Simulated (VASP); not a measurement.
# LuNiC₂ seen along its three axes

LuNiC₂ in the orthorhombic space group Amm2, a = 3.405 Å, b = 4.456 Å and c = 5.870 Å. The picture shows the structure after relaxing cell and atoms with PBEsol in VASP.

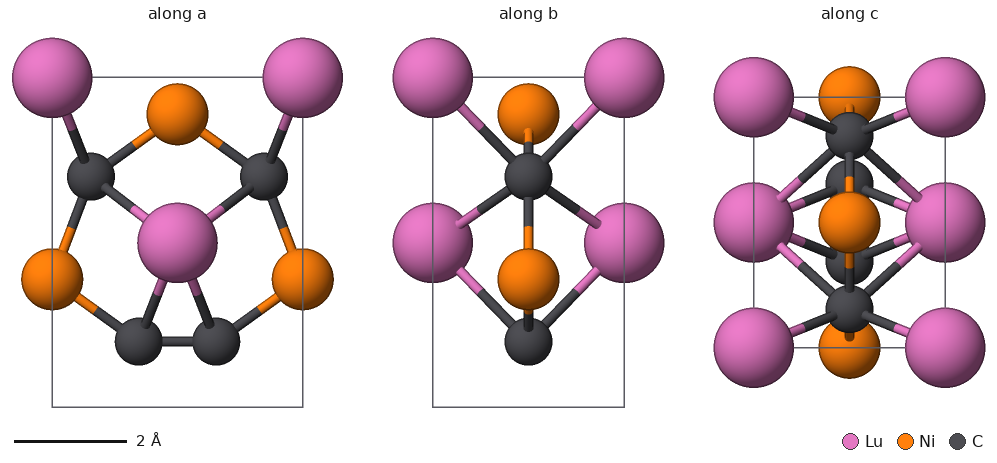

All three outlines are rectangles: b and c (4.46 by 5.87 Å) down a, a and c (3.41 by 5.87 Å) down b and a and b (3.41 by 4.46 Å) down c.

Atoms that lie behind one another merge in such a view: the 13 balls drawn show at 10 places down a, 8 places down b and 13 places down c.

Cost of the run (VASP, cell relaxation, PBEsol, spin-polarised, LuNiC2, 4 atoms, k-mesh 8×8×8, cutoff 560 eV): 5.7 min of wall time on 4 MPI ranks of AMD EPYC 7R13 (Zen 3), shared host.
